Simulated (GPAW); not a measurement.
# CdTe: convergence and level of theory in optics, part 2 of 2

How far do the settings move the optical read-outs of CdTe? The cell comes from an older database entry, whose edges can differ from later determinations, mostly by under a per cent.

GPAW 26.7.0; DFT, LDA, plane-wave PAW (GPAW data sets), scalar-relativistic, RPA, optical limit.

So far, electronic dielectric constant ε∞, mean over x, y and z (by symmetry where fewer were run): step 4 (dielectric function, RPA) 9.56.

The database entry behind the starting cell differs from later determinations by our own check (an axis about 1.1 % short against later determinations), so it need not match the best structure at ambient conditions.

## Step 7: One more variant

In this try the input is made faulty on purpose, to show what that does.

Contents of df.py:

```python
from gpaw.response.df import DielectricFunction

df = DielectricFunction('full.gpw', frequencies={'type': 'nonlinear', 'domega0': 0.03, 'omega2': 8},
                        ecut=50,
                        eta=0.15,
                        nbands=42,
                        txt='df.txt')
for direction in ['w']:
    df.get_dielectric_function(xc='RPA', direction=direction, filename=f'df_{direction}.csv')
```

Command:

```console
> OMP_NUM_THREADS=1 python df.py
```

Numbers of over 12 decimals in the logs are rounded to 6 here.

Output:

```text
Using integrator: PointIntegrator
NonLinearFrequencyDescriptor(from 0.000 to 44.848 eV, 451 points)
Nonperiodic BCs:  [False False False]
Using integrator: PointIntegrator
NonLinearFrequencyDescriptor(from 0.000 to 44.848 eV, 451 points)
Nonperiodic BCs:  [False False False]

Calculating chi0 body with:
    Ground state adapter containing:
    Number of spins: 1
    Number of kpoints: 1728
    Number of irreducible kpoints: 72
    Number of completely occupied states: 9
    Number of partially occupied states: 9

    Linear response parametrization:
    q_c: [0.0, 0.0, 0.0]
    Number of frequency points: 451
    Planewave cutoff: 50.0
    Number of bands: 42
    Number of planewaves: 59
    Broadening (eta): 0.15

Integrating chi0 body.

Symmetries of q_c:
    Direct symmetries (Uq -> q): 24
    Indirect symmetries (TUq -> q): 24
In total 48 allowed symmetries.

72 groups of equivalent kpoints. 95.833333% reduction.

Integral kind: spectral function

Calculating chi0 optical extensions with:
    Ground state adapter containing:
    Number of spins: 1
    Number of kpoints: 1728
    Number of irreducible kpoints: 72
    Number of completely occupied states: 9
    Number of partially occupied states: 9

    Linear response parametrization:
    Number of frequency points: 451
    Planewave cutoff: 50.0
    Number of bands: 42
    Number of planewaves: 59
    Broadening (eta): 0.15
Integrating chi0 head and wings.

Symmetries of q_c:
    Direct symmetries (Uq -> q): 24
    Indirect symmetries (TUq -> q): 24
In total 48 allowed symmetries.

72 groups of equivalent kpoints. 95.833333% reduction.

Integral kind: spectral function wings

--- standard output ---
[traceback left out]
KeyError: 'w'
```

It took 15 s on 1 thread of Arm Neoverse V2, shared host; peak memory 0.3 GiB.

The run ended with an error.

The fault put into the input: a direction that is no axis.

The base run's input doesn't have this fault.

## Step 8: Fewer bands

Against step 4, at the same geometry, the band count changes.

How many empty bands does the window need?

Changes to df.py since step 7:

```diff
@@ -5,5 +5,5 @@
                         eta=0.15,
-                        nbands=42,
+                        nbands=20,
                         txt='df.txt')
-for direction in ['w']:
+for direction in ['x']:
     df.get_dielectric_function(xc='RPA', direction=direction, filename=f'df_{direction}.csv')
```

Command:

```console
> OMP_NUM_THREADS=1 python df.py
```

Output:

```text
Using integrator: PointIntegrator
NonLinearFrequencyDescriptor(from 0.000 to 27.644 eV, 380 points)
Nonperiodic BCs:  [False False False]
Using integrator: PointIntegrator
NonLinearFrequencyDescriptor(from 0.000 to 27.644 eV, 380 points)
Nonperiodic BCs:  [False False False]

Calculating chi0 body with:
    Ground state adapter containing:
    Number of spins: 1
    Number of kpoints: 1728
    Number of irreducible kpoints: 72
    Number of completely occupied states: 9
    Number of partially occupied states: 9

    Linear response parametrization:
    q_c: [0.0, 0.0, 0.0]
[...]
Calculating chi0 optical extensions with:
    Ground state adapter containing:
    Number of spins: 1
    Number of kpoints: 1728
    Number of irreducible kpoints: 72
    Number of completely occupied states: 9
    Number of partially occupied states: 9

    Linear response parametrization:
    Number of frequency points: 380
    Planewave cutoff: 50.0
    Number of bands: 20
    Number of planewaves: 59
    Broadening (eta): 0.15
Integrating chi0 head and wings.

Symmetries of q_c:
    Direct symmetries (Uq -> q): 24
    Indirect symmetries (TUq -> q): 24
In total 48 allowed symmetries.

72 groups of equivalent kpoints. 95.833333% reduction.

Integral kind: spectral function wings
```

Run time: 8.2 s. Hardware: 1 thread; peak memory 0.28 GiB.

Read-outs, printed or worked out from the files:

```
electronic dielectric constant ε∞, mean over x, y and z (by symmetry where fewer were run) : 9.475
```

The runs together. The Im ε by photon energy; read off at these points:

```
photon energy (eV)  base run  fewer bands
               0.0         0            0
               0.6      2.65         2.65
               2.0      3.22         3.20
               3.0      8.18         8.10
               4.0      6.55         6.42
               4.4      13.1         12.8
               6.0      7.01         6.89
               8.0      2.02         2.08
              10.0      1.01         1.07
              12.0     0.705            -
              14.0     0.630            -
              16.0     0.504            -
              18.0     0.360            -
              20.0     0.365            -
              22.0     0.299            -
              24.0     0.249            -
              26.0     0.222            -
              28.0     0.220            -
```

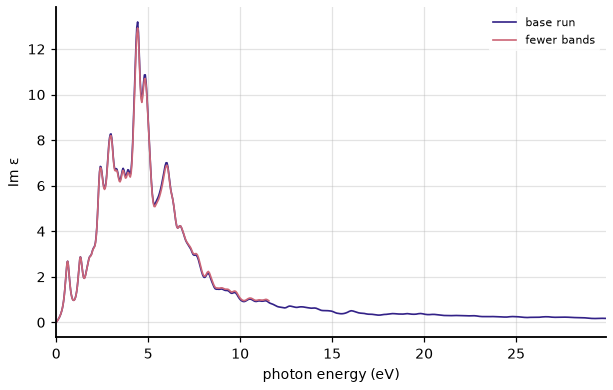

Im ε, plotted against photon energy.

ε∞ goes from 9.56 to 9.47, at about the same cost with the bands' step included (this step alone took 8.2 s, against 14 s).

The most distinct maxima of the Im ε (base run) lie at 0.6, 3.0, 4.4 and 6.0 eV, the highest at 4.42 eV. 

## Step 9: Cost and result

Missteps, static runs and runs along another axis are left out of this table.

Times include the step that made the bands; memory is that of the last step alone.

Times are for 1 thread of Arm Neoverse V2, shared host. The runs compared:

```
no.                                     run  electronic dielectric constant ε∞, mean over x, y and z (by symmetry where fewer were run)     time  memory (GiB)
  1                dielectric function, RPA                                                                                       9.562  2.2 min           0.3
  2  bootstrap kernel with scissors of 1 eV                                                                                       8.050  2.2 min           0.3
  3                      broadening, 0.5 eV                                                                                       8.931  2.2 min           0.3
  4                             fewer bands                                                                                       9.475  2.1 min          0.28
```

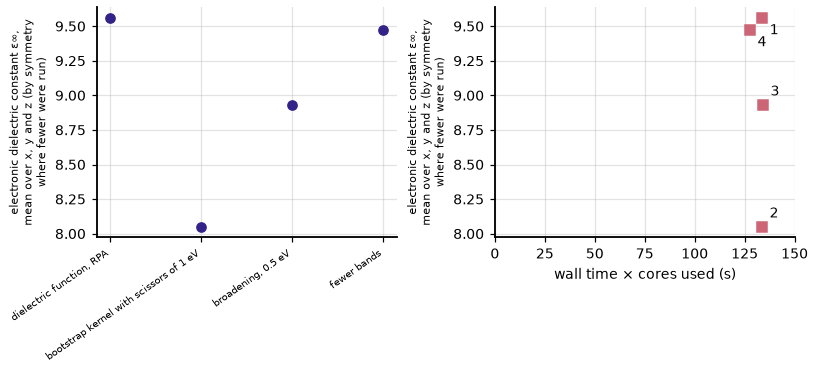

The series as plots; the last panel sets the first result against cost, with the runs numbered as in the table.

## Step 10: What came out

```json
{"electronic dielectric constant ε∞, mean over x, y and z (by symmetry where fewer were run) (RPA)": "9.56", "centre of weight of the strongest loss peak in the window, first axis": "14.1 eV"}
```

**Reading.** ε∞, missteps apart, moves most in “bootstrap kernel with scissors of 1 eV” (-16 %) and “broadening, 0.5 eV” (-7 %). It changes by under 1 % in “fewer bands”. On the mesh the gap is 0.61 eV and the least direct gap 0.61 eV. Across the runs of step 9 the electronic dielectric constant ε∞, mean over x, y and z (by symmetry where fewer were run) runs from 8.05 (bootstrap kernel with scissors of 1 eV) to 9.56 (dielectric function, RPA). In the base spectrum excitons and phonon-assisted transitions are missing; LDA gaps are as a rule too small, which pulls the onset down and ε∞ up. Long-range and bootstrap kernels model the attraction of electron and hole only roughly. Spin-orbit coupling is left out although heavy atoms are present. The curves end at 30 eV, about where the summed bands run out. In this version of GPAW the matrix elements of the optical limit are incomplete, which can lower ε − 1 by up to a tenth where first-row anions or d states rule, and shift it by more in d metals. In the base run the sum runs over mesh points 0.14 Å⁻¹ apart with no interpolation, so peaks are partly noise of the mesh; over so small a direct gap single mesh points weigh heavily, so ε∞, n and their changes from run to run can be far off. Besides steps told in other documents, this task had 2 runs with a known fault of program or setting; those not told in a step above aren't shown.

[Machine, clock and banner lines and Python warnings are left out of the logs.]

[Logs are printed without paths, hosts, clocks, repeated set-up lines and the standing remarks that a program may print on its own settings, such as how far it seeks lower states.]

[Hosts, paths, dates, database ids (printed as entryN), source tags and the programs' standing remarks are cut or masked in the printed files.]
